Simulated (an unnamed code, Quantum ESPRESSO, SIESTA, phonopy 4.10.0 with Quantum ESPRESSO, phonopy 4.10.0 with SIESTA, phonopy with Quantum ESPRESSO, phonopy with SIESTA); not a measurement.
# MgTl (Pm-3m): converging finite-displacement phonons

Wanted: convergence of finite-displacement phonons of MgTl (Pm-3m).

Calculated with Quantum ESPRESSO 7.5; DFT LDA, scalar-relativistic, plane waves, JTH PAW pseudopotentials (first level).

The database entry behind the starting cell differs from later determinations by our own check (0.1 to 0.3 % short, probably kX units), so it need not match the best structure at ambient conditions.

## Step 1: The starting structure

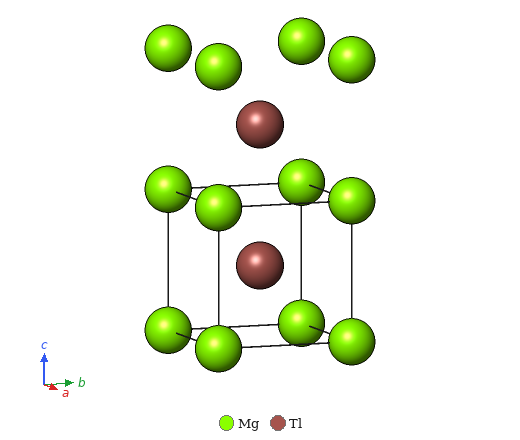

Start, viewed slightly off an axis; magnesium green, thallium brown. 1×1×2 cells are drawn. Some periodic images of atoms are drawn too.

## Step 2: A first look

A cheap run with smearing and empty bands tells whether the crystal has a gap, which sets the smearing width and the k meshes later on.

This step: DFT LDA, scalar-relativistic, plane waves, PAW; PAW set soft_1 (unnamed code).

File input.yaml:

```yaml
crystal:
  lattice:
    - [3.628, 0.0, 0.0]
    - [0.0, 3.628, 0.0]
    - [0.0, 0.0, 3.628]
  atoms:
    - { symbol: Mg, position: [0.0, 0.0, 0.0] }
    - { symbol: Tl, position: [0.5, 0.5, 0.5] }
kpoints:
  mp_grid: { grid: [6, 6, 6] }
hamiltonian:
  xc: lda
  pseudopotentials: { kind: paw, paw: { folder: soft_1 }, xc_functional: pbe }
scf:
  occupations: { method: gaussian, width: 0.1 }
output:
  forces: true
  stress: true
  eigenvalues: true
```

Launch:

```sh
dft run input.yaml --threads 2 --pin off --max-ram 5120MiB --backend cpu --events-out ev --progress --plain --runs-dir out
```

Numbers of over 12 decimals in the logs are rounded to 6 here.

The log of the run:

```text
Engine: dft, aarch64-unknown-linux-gnu
Pseudopotentials: kind: paw
Pseudopotential: Mg, paw, valence charge 10, recommended cutoff 420 eV (normal), soft_1/Mg.paw
Pseudopotential: Tl, paw, valence charge 13, recommended cutoff 420 eV (normal), soft_1/Tl.paw
Functional definition: SPW92
  exchange = slater_x
  correlation = pw_c
Crystal: 2 atoms, lattice volume = 47.753 Å³
Basis set: ecut = 420 eV, 925 PW (Γ)
Bands: 16, of which v1, the nominal top of the filled ones, is band 12 counted from 1 (11 counted from 0)
Symmetry: 48 space group operations
Space group: Pm-3m (ITA 221), of the structure as read, at distance tolerance 3.6e-5 Å
k-points: 20 of 216
Non-local potential: Mg, projectors of the file, l = 0: 3, l = 1: 2, l = 2: 1
Non-local potential: Tl, projectors of the file, l = 0: 2, l = 1: 2, l = 2: 2, l = 3: 1
PAW form: soft (Blöchl's): semilocal exchange-correlation on the pseudo side does not see the compensation charge
[...]
E_ewald      = -1928.426032
  E_core_change = 0.009038  (= ΣΔE_core)
  E_smearing   = -0.001455  (= −TS)
  E_closure    = 0.000000  (closes the sum)
  Σ components = -13050.020893   (vs F -13050.020893, Δ=0.00e0)
--- Forces (eV/Å), atoms counted from 1 ---
  atom   1  Mg    -0.00000000     0.00000000    -0.00000000
  atom   2  Tl     0.00000000     0.00000000    -0.00000000
  max |Σ_I F_I| component: 1.34e-29 eV/Å
--- Stress (GPa, compression-positive) ---
       -1.637474       0.000000       0.000000
        0.000000      -1.637474       0.000000
        0.000000       0.000000      -1.637474
  P = ⅓ Tr σ = -1.6375 GPa (-16.375 kbar)
--- Band table (eV; the first three rows and the last of 20) ---
  k-point 0: bands = [... 8 lower, -2.2153, -0.4760, 11.5853, 11.5853, 11.5853, 12.5219, 14.5545, 14.5545]
  k-point 1: bands = [... 8 lower, -2.2117, -0.1498, 8.8111, 11.9502, 11.9502, 13.4540, 14.6957, 17.1326]
  k-point 2: bands = [... 8 lower, -2.2045, 0.8091, 5.8935, 12.9384, 12.9384, 14.2797, 15.0598, 17.6515]
  k-point 19: bands = [... 8 lower, -2.0101, 5.4099, 8.8939, 8.8939, 8.8939, 11.2612, 11.3108, 11.3108]
[key lines of the parts left out:]
SCF converged after 6 iterations
Free energy (F): -13050.020893 eV
Fermi energy:    9.121847 eV
```

Wall time 0.71 s (2 threads of Arm Neoverse V1, shared host); peak memory 0.26 GiB.

Worked out from the results:

```yaml
pressure: -1.637 GPa
volume_per_atom: 23.88 Å³
gap_on_the_k_mesh: 0 eV
```

No gap opens on this mesh, so smearing is kept; the start stands at -1.6 GPa.

## Step 3: The level's own cell, Quantum ESPRESSO LDA

A level has its own equilibrium cell, which is sought here; levels that aren't relaxed below take the first one's cell. Plane waves with JTH PAW potentials: the basis doesn't move with the atoms and converges with the cutoff.

This step: DFT LDA, scalar-relativistic, plane waves, JTH PAW pseudopotentials (Quantum ESPRESSO 7.5).

File relax.py:

```python
import os
import numpy as np
from ase.io import read, write
from ase.calculators.espresso import Espresso, EspressoProfile
from ase.constraints import FixSymmetry
from ase.optimize import BFGS
from ase.filters import FrechetCellFilter

def calculator(label):
    return Espresso(profile=EspressoProfile(command='mpirun -n 2 pw.x -nk 2', pseudo_dir=os.path.abspath('pseudo')), directory=label,
                    pseudopotentials={'Mg': 'Mg.upf', 'Tl': 'Tl.upf'}, kpts=(12, 12, 12),
                    input_data=dict(ecutwfc=68.0, ecutrho=340.0, occupations='smearing', smearing='fd', degauss=0.00735, conv_thr=1e-10,
                                    mixing_beta=0.7, electron_maxstep=200, tprnfor=True, tstress=True))

atoms = read('POSCAR')
atoms.set_constraint(FixSymmetry(atoms, symprec=1e-3))
atoms.calc = calculator('relax')
opt = BFGS(FrechetCellFilter(atoms), trajectory='relax.traj')
if not opt.run(fmax=0.002, steps=80):
    raise RuntimeError('relaxation not converged')
print('cell', atoms.cell.cellpar().round(4), 'volume per atom', round(atoms.get_volume() / len(atoms), 4))
```

File POSCAR:

```
Mg Tl
 1.0000000000000000
     3.6280000000000001    0.0000000000000000    0.0000000000000000
     0.0000000000000000    3.6280000000000001    0.0000000000000000
     0.0000000000000000    0.0000000000000000    3.6280000000000001
 Mg  Tl 
   1   1
Direct
  0.0000000000000000  0.0000000000000000  0.0000000000000000
  0.4999999999999999  0.4999999999999999  0.4999999999999999
```

Launch:

```sh
python relax.py
```

The log of the run:

```text
[clock times left out]
Step          Energy          fmax
BFGS:    0   -12989.156516        0.287381
BFGS:    1   -12989.159772        0.254722
BFGS:    2   -12989.170133        0.030692
BFGS:    3   -12989.170356        0.002380
BFGS:    4   -12989.170350        0.000751
cell [ 3.5688  3.5688  3.5688 90.     90.     90.    ] volume per atom 22.7258
```

The steps of the relaxation:

| step | energy less that of the first step (eV) | volume (Å³) |
| --- | --- | --- |
| 1 | 0.0000 | 47.75 |
| 2 | -0.0033 | 47.46 |
| 3 | -0.0136 | 45.23 |
| 4 | -0.0138 | 45.47 |
| 5 | -0.0138 | 45.45 |

| conventional cell, symmetrised | before | after | change |
| --- | --- | --- | --- |
| a (Å) | 3.628 | 3.569 | -1.6 % |
| b (Å) | 3.628 | 3.569 | -1.6 % |
| c (Å) | 3.628 | 3.569 | -1.6 % |
| volume (Å³/atom) | 23.88 | 22.73 | -4.8 % |

The relaxed structure:

```
CELL_PARAMETERS angstrom
3.56875 0.00000 0.00000
0.00000 3.56875 0.00000
0.00000 0.00000 3.56875
ATOMIC_POSITIONS crystal
Mg 0.00000 0.00000 0.00000
Tl 0.50000 0.50000 0.50000
```

Worked out from the results:

```
volume per atom : 22.73 Å³
```

The cutoff is raised for this step, since the stress converges more slowly than the forces and a low one would shrink the cell.

## Step 4: Displaced cells, Quantum ESPRESSO LDA (own cell)

At the zone centre all cells move alike, so single atoms of the unit cell are moved, by 0.02 Å along the few directions that symmetry leaves unlike. A plane-wave run of another program serves as the yardstick of the series.

File forces.py:

```python
import os
import numpy as np
from ase.io import read, write
from ase.calculators.espresso import Espresso, EspressoProfile
from glob import glob

def calculator(label):
    return Espresso(profile=EspressoProfile(command='mpirun -n 2 pw.x -nk 2', pseudo_dir=os.path.abspath('pseudo')), directory=label,
                    pseudopotentials={'Mg': 'Mg.upf', 'Tl': 'Tl.upf'}, kpts=(12, 12, 12),
                    input_data=dict(ecutwfc=50.0, ecutrho=250.0, occupations='smearing', smearing='fd', degauss=0.00735, conv_thr=1e-10,
                                    mixing_beta=0.7, electron_maxstep=200, tprnfor=True, tstress=False))

forces = []
for name in sorted(glob('POSCAR-*')):
    atoms = read(name, format='vasp')
    atoms.calc = calculator(name.replace('POSCAR', 'disp'))
    forces.append(atoms.get_forces())
    print(name, 'energy', round(atoms.get_potential_energy(), 6), 'eV  largest force', round(float(abs(forces[-1]).max()), 5), 'eV/A', flush=True)
np.save('forces.npy', np.array(forces))
```

File POSCAR:

```
Mg Tl
 1.0000000000000000
     3.5687546999999986    0.0000000000000000    0.0000000000000000
     0.0000000000000000    3.5687546999999986    0.0000000000000000
     0.0000000000000000    0.0000000000000000    3.5687546999999986
 Mg  Tl 
   1   1
Direct
  0.0000000000000000  0.0000000000000000  0.0000000000000000
  0.5000000000000000  0.5000000000000000  0.5000000000000000
```

File displace.py:

```python
import phonopy
from phonopy.interface.calculator import read_crystal_structure, write_supercells_with_displacements

cell, info = read_crystal_structure('POSCAR', interface_mode='vasp')
ph = phonopy.Phonopy(cell, supercell_matrix=[1, 1, 1], primitive_matrix='P')
ph.generate_displacements(distance=0.02)
write_supercells_with_displacements('vasp', ph.supercell, ph.supercells_with_displacements)
ph.save('phonopy_disp.yaml')
print(len(ph.supercells_with_displacements), 'displaced supercells of', len(ph.supercell), 'atoms')
```

Launch:

```sh
python displace.py
python forces.py
```

The log of the run:

```text
POSCAR-001 energy -12989.144755 eV  largest force 0.03675 eV/A
POSCAR-002 energy -12989.144752 eV  largest force 0.03724 eV/A
```

The largest force component is 0.037 eV/Å. The forces are taken at 50 Ry, well under the cutoff of the relaxation, so they carry a larger basis error.

## Step 5: Force constants by phonopy, Quantum ESPRESSO LDA (own cell)

Forces over shifts give the constants, symmetry fills in the rest, and the drift of the forces is removed so that the acoustic modes vanish at Γ.

File phonons.py:

```python
import numpy as np
import phonopy

ph = phonopy.load('phonopy_disp.yaml', produce_fc=False, is_nac=False)
f = np.load('forces.npy')
ph.forces = f - f.mean(axis=1, keepdims=True)
ph.produce_force_constants()
ph.symmetrize_force_constants()
ph.run_qpoints([[0, 0, 0]])
print('THz', np.round(ph.qpoints.frequencies[0], 3))
ph.set_irreps([0, 0, 0], degeneracy_tolerance=0.05)
ph.show_irreps()
```

Launch:

```sh
python phonons.py
```

The log of the run:

```text
THz [-0.    -0.     0.     4.562  4.562  4.562]

-------------------------------
  Irreducible representations
-------------------------------
q-point: [0. 0. 0.]
Point group: m-3m
Point group at q-point: m-3m

Original rotation matrices:

     1         2         3         4         5         6
 --------  --------  --------  --------  --------  --------
  1  0  0  -1  0  0   0 -1  0   0  1  0  -1  0  0   1  0  0
  0  1  0   0 -1  0   1  0  0  -1  0  0   0 -1  0   0  1  0
  0  0  1   0  0 -1   0  0  1   0  0 -1   0  0  1   0  0 -1

     7         8         9        10        11        12
 --------  --------  --------  --------  --------  --------
  0  1  0   0 -1  0   1  0  0  -1  0  0   0 -1  0   0  1  0
 -1  0  0   1  0  0   0 -1  0   0  1  0  -1  0  0   1  0  0
  0  0  1   0  0 -1   0  0 -1   0  0  1   0  0 -1   0  0  1

    13        14        15        16        17        18
 --------  --------  --------  --------  --------  --------
 -1  0  0   1  0  0   0  1  0   0 -1  0   0  0  1   0  0 -1
  0  1  0   0 -1  0   1  0  0  -1  0  0   1  0  0  -1  0  0
  0  0 -1   0  0  1   0  0 -1   0  0  1   0  1  0   0 -1  0

    19        20        21        22        23        24
 --------  --------  --------  --------  --------  --------
  0  0  1   0  0 -1   0  0  1   0  0 -1   0  0  1   0  0 -1
  0 -1  0   0  1  0  -1  0  0   1  0  0   0  1  0   0 -1  0
  1  0  0  -1  0  0   0 -1  0   0  1  0  -1  0  0   1  0  0

    25        26        27        28        29        30
 --------  --------  --------  --------  --------  --------
  0  0 -1   0  0  1   0  0 -1   0  0  1   0  0 -1   0  0  1
  1  0  0  -1  0  0   0 -1  0   0  1  0  -1  0  0   1  0  0
  0 -1  0   0  1  0  -1  0  0   1  0  0   0  1  0   0 -1  0

    31        32        33        34        35        36
 --------  --------  --------  --------  --------  --------
  0  0 -1   0  0  1   0  1  0   0 -1  0   1  0  0  -1  0  0
[...]
37        38        39        40        41        42
 --------  --------  --------  --------  --------  --------
[...]
43        44        45        46        47        48
 --------  --------  --------  --------  --------  --------
[...]
Transformation matrix:

 1.000  0.000  0.000
 0.000  1.000  0.000
 0.000  0.000  1.000

Rotation matrices after transformation matrix:

     E         i        C4        S4       C4^2       sgh
 --------  --------  --------  --------  --------  --------
[...]
C4        S4       C4^2       sgh       C2        sgd
 --------  --------  --------  --------  --------  --------
[...]
C4^2       sgh       C2        sgd       C3        S6
 --------  --------  --------  --------  --------  --------
[...]
C2        sgd       C3        S6        C4        S4
 --------  --------  --------  --------  --------  --------
[...]
C3        S6        C2        sgd       C3        S6
 --------  --------  --------  --------  --------  --------
[...]
C4        S4        C3        S6        C4        S4
 --------  --------  --------  --------  --------  --------
[...]
0  1  0   0 -1  0   0  0  1   0  0 -1   0  0  1   0  0 -1
  1  0  0  -1  0  0   1  0  0  -1  0  0   0 -1  0   0  1  0

    C3        S6        C2        sgd       C3        S6
 --------  --------  --------  --------  --------  --------
  0 -1  0   0  1  0  -1  0  0   1  0  0   0 -1  0   0  1  0
  0  0  1   0  0 -1   0  0  1   0  0 -1   0  0 -1   0  0  1
 -1  0  0   1  0  0   0  1  0   0 -1  0   1  0  0  -1  0  0

    C2        sgd       C3        S6        C4        S4
 --------  --------  --------  --------  --------  --------
 -1  0  0   1  0  0   0  1  0   0 -1  0   1  0  0  -1  0  0
  0  0 -1   0  0  1   0  0 -1   0  0  1   0  0 -1   0  0  1
  0 -1  0   0  1  0  -1  0  0   1  0  0   0  1  0   0 -1  0

Character table:

  1 (  -0.000): T1u
    ( 3,   0.0) ( 3, 180.0) ( 1,   0.0) ( 1, 180.0) ( 1, 180.0) ( 1,   0.0)
    ( 1,   0.0) ( 1, 180.0) ( 1, 180.0) ( 1,   0.0) ( 1, 180.0) ( 1,   0.0)
    ( 1, 180.0) ( 1,   0.0) ( 1, 180.0) ( 1,   0.0) ( 0,   0.0) ( 0,   0.0)
    ( 1, 180.0) ( 1,   0.0) ( 0,   0.0) ( 0,   0.0) ( 1,   0.0) ( 1, 180.0)
    ( 0,   0.0) ( 0,   0.0) ( 1, 180.0) ( 1,   0.0) ( 0,   0.0) ( 0,   0.0)
    ( 1,   0.0) ( 1, 180.0) ( 0,   0.0) ( 0,   0.0) ( 1,   0.0) ( 1, 180.0)
    ( 0,   0.0) ( 0,   0.0) ( 1, 180.0) ( 1,   0.0) ( 0,   0.0) ( 0,   0.0)
    ( 1, 180.0) ( 1,   0.0) ( 0,   0.0) ( 0,   0.0) ( 1,   0.0) ( 1, 180.0)

  4 (   4.562): T1u
    ( 3,   0.0) ( 3, 180.0) ( 1,   0.0) ( 1, 180.0) ( 1, 180.0) ( 1,   0.0)
    ( 1,   0.0) ( 1, 180.0) ( 1, 180.0) ( 1,   0.0) ( 1, 180.0) ( 1,   0.0)
    ( 1, 180.0) ( 1,   0.0) ( 1, 180.0) ( 1,   0.0) ( 0,   0.0) ( 0,   0.0)
    ( 1, 180.0) ( 1,   0.0) ( 0,   0.0) ( 0,   0.0) ( 1,   0.0) ( 1, 180.0)
    ( 0,   0.0) ( 0,   0.0) ( 1, 180.0) ( 1,   0.0) ( 0,   0.0) ( 0,   0.0)
    ( 1,   0.0) ( 1, 180.0) ( 0,   0.0) ( 0,   0.0) ( 1,   0.0) ( 1, 180.0)
    ( 0,   0.0) ( 0,   0.0) ( 1, 180.0) ( 1,   0.0) ( 0,   0.0) ( 0,   0.0)
    ( 1, 180.0) ( 1,   0.0) ( 0,   0.0) ( 0,   0.0) ( 1,   0.0) ( 1, 180.0)
```

Numbers from this step:

```yaml
highest_optical_zone_centre_mode_no_lo_to_term: 152.2 cm⁻¹
lowest_optical_zone_centre_mode: 152.2 cm⁻¹
```

No LO-TO term; unit eigenvectors of the mass-weighted matrix. The modes at Γ (shares of kinetic energy by element, %):

| mode | frequency (cm⁻¹) | symmetry | Mg % | Tl % |
| --- | --- | --- | --- | --- |
| 1 | 0.0 | T1u | 11 | 89 |
| 2 | 0.0 | T1u | 11 | 89 |
| 3 | 0.0 | T1u | 11 | 89 |
| 4 | 152.2 | T1u | 89 | 11 |
| 5 | 152.2 | T1u | 89 | 11 |
| 6 | 152.2 | T1u | 89 | 11 |

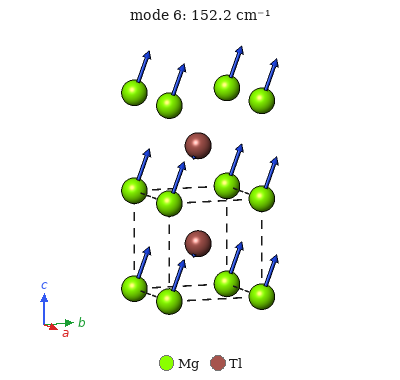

Displacement patterns of mode 6 at Γ; arrows are exaggerated. 1×1×2 cells are drawn. Some periodic images of atoms are drawn too.

The lowest optical mode at Γ lies at 152 cm⁻¹.

## Step 6: Displaced cells, k mesh 16×16×16

Forces are sums over the zone, so the k mesh is scanned at a fixed cell. Strictly confined atomic orbitals (TZP) keep the basis small; forces then carry an error of the basis and a ripple from the real-space grid.

This step: DFT LDA, numerical atomic orbitals (TZP), PseudoDojo norm-conserving pseudopotentials converted to PSML (SIESTA 5.4.2).

File forces.py:

```python
import os
import numpy as np
from ase.io import read, write
from ase.units import Rydberg
from ase.calculators.siesta import Siesta
from ase.calculators.siesta.parameters import Species
from glob import glob

def calculator(label):
    return Siesta(label='siesta', directory=label, command='mpirun -n 2 siesta < PREFIX.fdf > PREFIX.out', xc='PW92', basis_set='TZP',
                  energy_shift=0.002 * Rydberg, mesh_cutoff=800 * Rydberg, spin='non-polarized', pseudo_path=os.path.abspath('pseudo'), symlink_pseudos=True,
                  species=[Species(symbol=e, basis_set='TZP', pseudopotential=e + '.psml') for e in ['Mg', 'Tl']],
                  fdf_arguments={'kgrid.MonkhorstPack': ['16 0 0 0.0', '0 16 0 0.0', '0 0 16 0.0'], 'SCF.DM.Tolerance': 1e-6, 'MaxSCFIterations': 200, 'SCF.MustConverge': True,
                                 'ElectronicTemperature': '0.1 eV', 'SCF.Mixer.Weight': 0.2, 'SCF.Mixer.History': 8, 'Diag.ParallelOverK': True,
                                 'Grid.CellSampling': ['0.5 0.5 0.0', '0.5 0.0 0.5', '0.0 0.5 0.5']})

forces = []
for name in sorted(glob('POSCAR-*')):
    atoms = read(name, format='vasp')
    atoms.calc = calculator(name.replace('POSCAR', 'disp'))
    forces.append(atoms.get_forces())
    print(name, 'energy', round(atoms.get_potential_energy(), 6), 'eV  largest force', round(float(abs(forces[-1]).max()), 5), 'eV/A', flush=True)
np.save('forces.npy', np.array(forces))
```

POSCAR is that of step 4.

displace.py is that of step 4.

Launch:

```sh
python displace.py
python forces.py
```

The log of the run:

```text
POSCAR-001 energy -3263.688978 eV  largest force 0.04436 eV/A
POSCAR-002 energy -3263.688979 eV  largest force 0.04445 eV/A
```

The largest force component is 0.044 eV/Å.

## Step 7: From forces to phonons, k mesh 16×16×16

phonons.py is that of step 5.

Launch:

```sh
python phonons.py
```

The log of the run:

```text
THz [0.    0.    0.    4.996 4.996 4.996]

-------------------------------
  Irreducible representations
-------------------------------
q-point: [0. 0. 0.]
Point group: m-3m
Point group at q-point: m-3m

Original rotation matrices:

     1         2         3         4         5         6
 --------  --------  --------  --------  --------  --------
  1  0  0  -1  0  0   0 -1  0   0  1  0  -1  0  0   1  0  0
  0  1  0   0 -1  0   1  0  0  -1  0  0   0 -1  0   0  1  0
  0  0  1   0  0 -1   0  0  1   0  0 -1   0  0  1   0  0 -1

     7         8         9        10        11        12
 --------  --------  --------  --------  --------  --------
[...]
13        14        15        16        17        18
 --------  --------  --------  --------  --------  --------
[...]
37        38        39        40        41        42
[...]
43        44        45        46        47        48
[...]
Transformation matrix:

 1.000  0.000  0.000
 0.000  1.000  0.000
 0.000  0.000  1.000

Rotation matrices after transformation matrix:

[...]
C4        S4       C4^2       sgh       C2        sgd
[...]
C4^2       sgh       C2        sgd       C3        S6
[...]
C2        sgd       C3        S6        C4        S4
[...]
C3        S6        C2        sgd       C3        S6
[...]
C4        S4        C3        S6        C4        S4
[...]
C3        S6        C2        sgd       C3        S6
 --------  --------  --------  --------  --------  --------
[...]
C2        sgd       C3        S6        C4        S4
 --------  --------  --------  --------  --------  --------
[...]
0  0 -1   0  0  1   0  0 -1   0  0  1   0  0 -1   0  0  1
  0 -1  0   0  1  0  -1  0  0   1  0  0   0  1  0   0 -1  0

Character table:

  1 (  -0.000): T1u
    ( 3,   0.0) ( 3, 180.0) ( 1,   0.0) ( 1, 180.0) ( 1, 180.0) ( 1,   0.0)
    ( 1,   0.0) ( 1, 180.0) ( 1, 180.0) ( 1,   0.0) ( 1, 180.0) ( 1,   0.0)
    ( 1, 180.0) ( 1,   0.0) ( 1, 180.0) ( 1,   0.0) ( 0,   0.0) ( 0,   0.0)
[...]
4 (   4.996): T1u
[...]
( 0,   0.0) ( 0,   0.0) ( 1, 180.0) ( 1,   0.0) ( 0,   0.0) ( 0,   0.0)
    ( 1, 180.0) ( 1,   0.0) ( 0,   0.0) ( 0,   0.0) ( 1,   0.0) ( 1, 180.0)
```

The highest optical mode goes from 152 cm⁻¹ in the first run to 167 cm⁻¹ in the same cell.

## Step 8: The two compared: Quantum ESPRESSO LDA JTH PAW 50 (own cell) and SIESTA LDA TZP, k 16x16x16

Both runs label their modes, so like is set beside like.

Numbers from this step:

* root-mean-square difference: 14.48 cm⁻¹
* largest difference: 14.48 cm⁻¹

Optical modes, paired by symmetry label. Frequencies side by side, by row:

| q (reciprocal lattice) | mode | Quantum ESPRESSO LDA JTH PAW 50 (own cell) (cm⁻¹) | SIESTA LDA TZP, k 16x16x16 (cm⁻¹) |
| --- | --- | --- | --- |
| 0 0 0 | 4 | 152.2 | 166.7 |
| 0 0 0 | 5 | 152.2 | 166.7 |
| 0 0 0 | 6 | 152.2 | 166.7 |

The largest difference on the solved modes is 14.5 cm⁻¹, 9.5 % of the first level's highest frequency, on a mode that goes from 152 to 167 cm⁻¹.

(Part 1 of 2 ends here.)

[Host names and launcher messages were left out of these logs when they were recorded.]

[Logs are printed without paths, hosts, clocks, repeated set-up lines and the standing remarks that a program may print on its own settings, such as how far it seeks lower states.]

[Hosts, paths, dates, database ids (printed as entryN), source tags and the programs' standing remarks are cut or masked in the printed files.]
